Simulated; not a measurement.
# C3H10GeO: a spread of methods and bases

How do the results and run time of C3H10GeO respond when the settings are drawn wide?

Computed with an electronic-structure code, Gaussian basis. Level: the settings change from run to run.

**1. The molecule**

The structure was relaxed beforehand with PBE0-D4 in a triple-zeta def2 set.

SMILES `[CH3][Ge]([CH3])([CH3])[OH]`, 15 atoms, charge 0, spin multiplicity 1.

Atoms are counted from 1 here; the program's logs count them from 0.

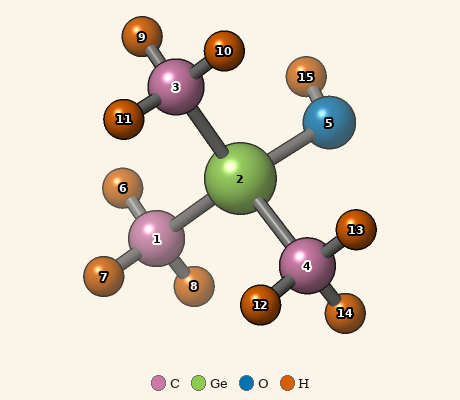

The structure; carbon pink, germanium green, oxygen blue, hydrogen orange; atoms are numbered from 1 in the order of the file.

**2. r2SCAN0/def2-SVPD**

Options: charge +1, multiplicity 2, a point charge of 0.50 e beside it, D3(BJ) with three-body dispersion, high accuracy.

Input file in.yaml:

```yaml
crystal:
  periodic: [false, false, false]
  atoms:
    - {symbol: C, position_ang: [-1.853697, 0.226721, 0.075129]}
    - {symbol: Ge, position_ang: [0.081973, 0.164081, -0.176691]}
    - {symbol: C, position_ang: [1.011801, 0.351800, 1.530451]}
    - {symbol: C, position_ang: [0.649414, -1.412510, -1.158415]}
    - {symbol: O, position_ang: [0.570127, 1.515300, -1.254070]}
    - {symbol: H, position_ang: [-2.148845, 1.148337, 0.580781]}
    - {symbol: H, position_ang: [-2.189836, -0.616968, 0.681876]}
    - {symbol: H, position_ang: [-2.359398, 0.183739, -0.890734]}
    - {symbol: H, position_ang: [0.714166, 1.273677, 2.034167]}
    - {symbol: H, position_ang: [2.090643, 0.377267, 1.369445]}
    - {symbol: H, position_ang: [0.777937, -0.486982, 2.189772]}
    - {symbol: H, position_ang: [0.410631, -2.321787, -0.603635]}
    - {symbol: H, position_ang: [1.726480, -1.378936, -1.328240]}
    - {symbol: H, position_ang: [0.147039, -1.450940, -2.125973]}
    - {symbol: H, position_ang: [0.349663, 2.376501, -0.894763]}
basis:
  gaussian: {orbitals: def2-SVPD, point_charges: [{charge: 0.50, position_ang: [5.273, 0.262, -0.294]}]}
total_charge: 1
magnetization: {spin_polarized: true, initial_magnetization: 1}
hamiltonian: {xc: {name: r2SCAN0}, dispersion: d3bjatm}
accuracy: high
output: {forces: true}
```

Command:

```console
$ dft run in.yaml --threads 4 --pin off --events-out ev --progress --plain --max-ram 11315MiB
```

The log of the run, cut to the lines that bear on the results:

```text
Functional definition: r2SCAN0
  name "r2SCAN0"
  cite "Bursch, Neugebauer, Ehlert & Grimme, J. Chem. Phys. 156, 134105 (2022) doi:10.1063/5.0086040"
  cite "Furness, Kaplan, Ning, Perdew & Sun, J. Phys. Chem. Lett. 11, 8208 (2020) doi:10.1021/acs.jpclett.0c02405"
  cite "Furness, Kaplan, Ning, Perdew & Sun, J. Phys. Chem. Lett. 11, 9248 (2020) doi:10.1021/acs.jpclett.0c03077"
  parent r2scan
[...]
4028 factors; integrals over basis functions are off by at most 4.5e-9 eV
[...]
mean field -61814.81835185 eV, -2271.6526748418 hartree, gradient 4.8e-8 eV, S^2 0.765295; 2 other end points of the search recorded, 0 dependent functions left out
[...]
reference -61814.81835609 eV, -2271.6526749975 hartree; 34, 33 occupied and 167, 168 virtual orbitals, 4028 factors
Total energy: -61814.92105693 eV, -2271.6564491839 hartree
Atom 0 at    -1.853697     0.226721     0.075129 Å, force    -1.840877     0.644929     0.608635 eV/Å
Atom 1 at     0.081973     0.164081    -0.176691 Å, force     1.320728    -1.701868    -1.573583 eV/Å
Atom 2 at     1.011801     0.351800     1.530451 Å, force     0.038924     0.737514     1.277915 eV/Å
Atom 3 at     0.649414    -1.412510    -1.158415 Å, force    -0.338407     0.507872     0.328772 eV/Å
Atom 4 at     0.570127     1.515300    -1.254070 Å, force    -0.357877    -0.432735     0.565618 eV/Å
Atom 5 at    -2.148845     1.148337     0.580781 Å, force     0.211360     0.162487     0.081022 eV/Å
Atom 6 at    -2.189836    -0.616968     0.681876 Å, force     0.533181    -0.283304     0.140370 eV/Å
Atom 7 at    -2.359398     0.183739    -0.890734 Å, force     0.457819    -0.032251    -0.446864 eV/Å
Atom 8 at     0.714166     1.273677     2.034167 Å, force    -0.076819     0.089284     0.003360 eV/Å
Atom 9 at     2.090643     0.377267     1.369445 Å, force     0.030942    -0.029144    -0.491832 eV/Å
Atom 10 at     0.777937    -0.486982     2.189772 Å, force    -0.312681    -0.237232    -0.241560 eV/Å
Atom 11 at     0.410631    -2.321787    -0.603635 Å, force    -0.038626    -0.059171     0.069249 eV/Å
Atom 12 at     1.726480    -1.378936    -1.328240 Å, force     0.132605     0.027548    -0.049697 eV/Å
Atom 13 at     0.147039    -1.450940    -2.125973 Å, force    -0.020969    -0.023872    -0.140163 eV/Å
Atom 14 at     0.349663     2.376501    -0.894763 Å, force     0.047758     0.626017    -0.088205 eV/Å
Dipole moment:    -0.482541     0.196851     0.468702 e Å
```

Run time: 68 s. Hardware: 4 threads of Arm Neoverse V2, shared host; peak memory 2 GiB.

Largest force 2.668 eV/Å, ⟨S²⟩ 0.765.

**3. r2SCANh/cc-pVDZ**

Set apart from the defaults: multiplicity 3.

in.yaml, as its differences from that of step 2:

```diff
@@ -19,7 +19,4 @@
 basis:
-  gaussian: {orbitals: def2-SVPD, point_charges: [{charge: 0.50, position_ang: [5.273, 0.262, -0.294]}]}
-total_charge: 1
-magnetization: {spin_polarized: true, initial_magnetization: 1}
-hamiltonian: {xc: {name: r2SCAN0}, dispersion: d3bjatm}
-accuracy: high
-output: {forces: true}
+  gaussian: {orbitals: cc-pVDZ}
+magnetization: {spin_polarized: true, initial_magnetization: 2}
+hamiltonian: {xc: {name: r2SCANh}}
```

Launched as before.

The log of the run, cut to the lines that bear on the results:

```text
Functional definition: r2SCANh
  name "r2SCANh"
  cite "Bursch, Neugebauer, Ehlert & Grimme, J. Chem. Phys. 156, 134105 (2022) doi:10.1063/5.0086040"
  cite "Furness, Kaplan, Ning, Perdew & Sun, J. Phys. Chem. Lett. 11, 8208 (2020) doi:10.1021/acs.jpclett.0c02405"
  cite "Furness, Kaplan, Ning, Perdew & Sun, J. Phys. Chem. Lett. 11, 9248 (2020) doi:10.1021/acs.jpclett.0c03077"
  parent r2scan
[...]
1279 factors; integrals over basis functions are off by at most 1.0e-3 eV
[...]
mean field -61829.51350057 eV, -2272.1927115964 hartree, gradient 5.3e-5 eV, S^2 2.007033; 3 other end points of the search recorded, 0 dependent functions left out
reference -61829.51351319 eV, -2272.1927120603 hartree; 35, 33 occupied and 98, 100 virtual orbitals, 1279 factors
Total energy: -61829.51351319 eV, -2272.1927120603 hartree
```

It took 12 s on 4 threads of Arm Neoverse V2, shared host.

⟨S²⟩ 2.007.

**4. LC-wPBE/aug-cc-pVDZ**

Set apart from the defaults: atoms shaken by 0.03 Å, relativity set to none.

Input file in.yaml:

```yaml
crystal:
  periodic: [false, false, false]
  atoms:
    - {symbol: C, position_ang: [-1.800312, 0.202565, 0.064573]}
    - {symbol: Ge, position_ang: [0.101194, 0.191575, -0.185517]}
    - {symbol: C, position_ang: [1.022987, 0.352400, 1.530435]}
    - {symbol: C, position_ang: [0.700309, -1.410671, -1.154196]}
    - {symbol: O, position_ang: [0.511137, 1.510532, -1.268526]}
    - {symbol: H, position_ang: [-2.096422, 1.182087, 0.573584]}
    - {symbol: H, position_ang: [-2.144789, -0.587330, 0.686744]}
    - {symbol: H, position_ang: [-2.338711, 0.216878, -0.931447]}
    - {symbol: H, position_ang: [0.647639, 1.243076, 2.005964]}
    - {symbol: H, position_ang: [2.035146, 0.367468, 1.386825]}
    - {symbol: H, position_ang: [0.720319, -0.467119, 2.208264]}
    - {symbol: H, position_ang: [0.374724, -2.322591, -0.568168]}
    - {symbol: H, position_ang: [1.719781, -1.371957, -1.268989]}
    - {symbol: H, position_ang: [0.131302, -1.423960, -2.165639]}
    - {symbol: H, position_ang: [0.430571, 2.423462, -0.869486]}
basis:
  gaussian: {orbitals: aug-cc-pVDZ}
hamiltonian: {xc: {name: LC-wPBE}, pseudopotentials: {relativity: none}}
output: {forces: true}
```

Launched as before.

The log of the run:

```text
Functional definition: LC-wPBE
  name "LC-wPBE"
  cite "Vydrov & Scuseria, J. Chem. Phys. 125, 234109 (2006) doi:10.1063/1.2409292"
  cite "Heyd & Scuseria, J. Chem. Phys. 120, 7274 (2004) doi:10.1063/1.1668634"
  cite "Ernzerhof & Perdew, J. Chem. Phys. 109, 3313 (1998) doi:10.1063/1.476928"
  cite "Perdew, Burke & Ernzerhof, Phys. Rev. Lett. 77, 3865 (1996) doi:10.1103/PhysRevLett.77.3865"
  parent pbe
  parameter omega = 0.4/bohr
  exchange = pbe_x_sr(omega) + exact_x_lr(omega)
  correlation = pbe_c
1966 factors; their error is unknown
1079 factors; integrals over basis functions are off by at most 6.6e-6 eV
mean field evaluation 1: about -61819.9677 eV, gradient 6.9e1 eV
mean field evaluation 2: about -61823.2284 eV, gradient 6.0e1 eV
mean field evaluation 4: about -61829.8060 eV, gradient 1.8e0 eV
mean field evaluation 8: about -61829.8233 eV, gradient 8.5e-2 eV
mean field evaluation 16: about -61829.7708 eV, gradient 1.9e-5 eV
mean field -61829.77081519 eV, -2272.2021677344 hartree, gradient 1.9e-5 eV, S^2 0.000000; 0 other end points of the search recorded, 0 dependent functions left out
the calculation of the forces begins
reference -61829.77081521 eV, -2272.2021677352 hartree; 34, 34 occupied and 184, 184 virtual orbitals, 1966 factors
Total energy: -61829.77081521 eV, -2272.2021677352 hartree
Atom 0 at    -1.800312     0.202565     0.064573 Å, force    -0.823065     2.453869    -0.940106 eV/Å
Atom 1 at     0.101194     0.191575    -0.185517 Å, force     0.167750    -1.791722     0.641626 eV/Å
Atom 2 at     1.022987     0.352400     1.530435 Å, force    -3.462530    -0.696064     0.005493 eV/Å
Atom 3 at     0.700309    -1.410671    -1.154196 Å, force    -4.554112    -0.195360    -0.202573 eV/Å
Atom 4 at     0.511137     1.510532    -1.268526 Å, force     0.286722     2.748449    -0.002704 eV/Å
Atom 5 at    -2.096422     1.182087     0.573584 Å, force     0.342398    -1.136260    -0.528873 eV/Å
Atom 6 at    -2.144789    -0.587330     0.686744 Å, force    -0.466571    -1.000934     0.568967 eV/Å
Atom 7 at    -2.338711     0.216878    -0.931447 Å, force     0.537173    -0.242271     1.022617 eV/Å
Atom 8 at     0.647639     1.243076     2.005964 Å, force     0.114001     0.761924     0.337137 eV/Å
Atom 9 at     2.035146     0.367468     1.386825 Å, force     3.046053     0.136486    -0.183140 eV/Å
Atom 10 at     0.720319    -0.467119     2.208264 Å, force     0.246308     0.042180    -0.335432 eV/Å
Atom 11 at     0.374724    -2.322591    -0.568168 Å, force     0.471818     0.823012    -0.620319 eV/Å
Atom 12 at     1.719781    -1.371957    -1.268989 Å, force     2.800665    -0.131447    -0.540645 eV/Å
Atom 13 at     0.131302    -1.423960    -2.165639 Å, force     1.155674    -0.068123     1.524347 eV/Å
Atom 14 at     0.430571     2.423462    -0.869486 Å, force     0.137714    -1.703740    -0.746395 eV/Å
Dipole moment:    -0.116664     0.022217     0.354005 e Å
```

Run time: 5 s. Hardware: 4 threads of Arm Neoverse V2, shared host.

Largest force 4.563 eV/Å, dipole 1.79 D.

**5. rPW86-PBE/cc-pVDZ**

Set apart from the defaults: coordinates scaled by 1.12, rVV10 dispersion, relativity set to scalar.

Input file in.yaml:

```yaml
crystal:
  periodic: [false, false, false]
  atoms:
    - {symbol: C, position_ang: [-2.076141, 0.253928, 0.084145]}
    - {symbol: Ge, position_ang: [0.091809, 0.183771, -0.197894]}
    - {symbol: C, position_ang: [1.133217, 0.394016, 1.714105]}
    - {symbol: C, position_ang: [0.727344, -1.582011, -1.297424]}
    - {symbol: O, position_ang: [0.638542, 1.697136, -1.404558]}
    - {symbol: H, position_ang: [-2.406706, 1.286137, 0.650475]}
    - {symbol: H, position_ang: [-2.452616, -0.691004, 0.763701]}
    - {symbol: H, position_ang: [-2.642526, 0.205788, -0.997622]}
    - {symbol: H, position_ang: [0.799866, 1.426518, 2.278267]}
    - {symbol: H, position_ang: [2.341521, 0.422539, 1.533778]}
    - {symbol: H, position_ang: [0.871289, -0.545420, 2.452544]}
    - {symbol: H, position_ang: [0.459907, -2.600401, -0.676071]}
    - {symbol: H, position_ang: [1.933658, -1.544408, -1.487629]}
    - {symbol: H, position_ang: [0.164684, -1.625053, -2.381090]}
    - {symbol: H, position_ang: [0.391623, 2.661681, -1.002135]}
basis:
  gaussian: {orbitals: cc-pVDZ}
hamiltonian: {xc: {name: rPW86-PBE}, dispersion: rvv10, pseudopotentials: {relativity: scalar}}
```

Same command.

The log of the run, cut to the lines that bear on the results:

```text
Functional definition: rPW86-PBE+rVV10
  name "rPW86-PBE+rVV10"
  cite "Murray, Lee & Langreth, J. Chem. Theory Comput. 5, 2754 (2009) doi:10.1021/ct900365q"
  cite "Perdew, Burke & Ernzerhof, Phys. Rev. Lett. 77, 3865 (1996) doi:10.1103/PhysRevLett.77.3865"
  cite "Vydrov & Van Voorhis, J. Chem. Phys. 133, 244103 (2010) doi:10.1063/1.3521275"
  cite "Sabatini, Gorni & de Gironcoli, Phys. Rev. B 87, 041108(R) (2013) doi:10.1103/PhysRevB.87.041108"
  parent "pbe"
[...]
1630 factors; their error is unknown
[...]
mean field -62331.74024489 eV, -2290.6492040288 hartree, gradient 4.7e-5 eV, S^2 0.000000; 0 other end points of the search recorded, 0 dependent functions left out
reference -62331.74036847 eV, -2290.6492085702 hartree; 34, 34 occupied and 99, 99 virtual orbitals, 1630 factors
Total energy: -62331.74036847 eV, -2290.6492085702 hartree
Relativity: scalar
```

Wall time 5 s (4 threads of Arm Neoverse V2, shared host).

**6. SPW92/aug-cc-pVDZ**

This run has density fitting with def2-universal-jkfit, a point charge of -1.00 e beside it, high accuracy.

Input file in.yaml:

```yaml
crystal:
  periodic: [false, false, false]
  atoms:
    - {symbol: C, position_ang: [-1.853697, 0.226721, 0.075129]}
    - {symbol: Ge, position_ang: [0.081973, 0.164081, -0.176691]}
    - {symbol: C, position_ang: [1.011801, 0.351800, 1.530451]}
    - {symbol: C, position_ang: [0.649414, -1.412510, -1.158415]}
    - {symbol: O, position_ang: [0.570127, 1.515300, -1.254070]}
    - {symbol: H, position_ang: [-2.148845, 1.148337, 0.580781]}
    - {symbol: H, position_ang: [-2.189836, -0.616968, 0.681876]}
    - {symbol: H, position_ang: [-2.359398, 0.183739, -0.890734]}
    - {symbol: H, position_ang: [0.714166, 1.273677, 2.034167]}
    - {symbol: H, position_ang: [2.090643, 0.377267, 1.369445]}
    - {symbol: H, position_ang: [0.777937, -0.486982, 2.189772]}
    - {symbol: H, position_ang: [0.410631, -2.321787, -0.603635]}
    - {symbol: H, position_ang: [1.726480, -1.378936, -1.328240]}
    - {symbol: H, position_ang: [0.147039, -1.450940, -2.125973]}
    - {symbol: H, position_ang: [0.349663, 2.376501, -0.894763]}
basis:
  gaussian: {orbitals: aug-cc-pVDZ, fitting: {mean_field: def2-universal-jkfit}, point_charges: [{charge: -1.00, position_ang: [6.195, -0.044, 0.709]}]}
hamiltonian: {xc: {name: SPW92}}
accuracy: high
```

The command is unchanged.

The log of the run:

```text
Functional definition: SPW92
  name "SPW92"
  cite "Dirac, Proc. Camb. Phil. Soc. 26, 376 (1930) doi:10.1017/S0305004100016108"
  cite "Slater, Phys. Rev. 81, 385 (1951) doi:10.1103/PhysRev.81.385"
  cite "Perdew & Wang, Phys. Rev. B 45, 13244 (1992) doi:10.1103/PhysRevB.45.13244"
  exchange = slater_x
  correlation = pw_c
748 factors; integrals over basis functions are off by at most 2.4e-1 eV
mean field evaluation 1: about -61677.6998 eV, gradient 1.2e2 eV
mean field evaluation 2: about -61591.1573 eV, gradient 2.0e2 eV
mean field evaluation 4: about -61707.6823 eV, gradient 1.2e1 eV
mean field evaluation 8: about -61708.0836 eV, gradient 4.0e-1 eV
mean field evaluation 16: about -61708.0838 eV, gradient 2.7e-4 eV
mean field -61708.08379059 eV, -2267.7302520628 hartree, gradient 8.4e-8 eV, S^2 0.000000; 0 other end points of the search recorded, 0 dependent functions left out
reference -61708.08380341 eV, -2267.7302525337 hartree; 34, 34 occupied and 184, 184 virtual orbitals, 748 factors
Total energy: -61708.08380341 eV, -2267.7302525337 hartree
```

Wall time 3.1 s (4 threads of Arm Neoverse V2, shared host).

(Part 1 of 2 ends here.)
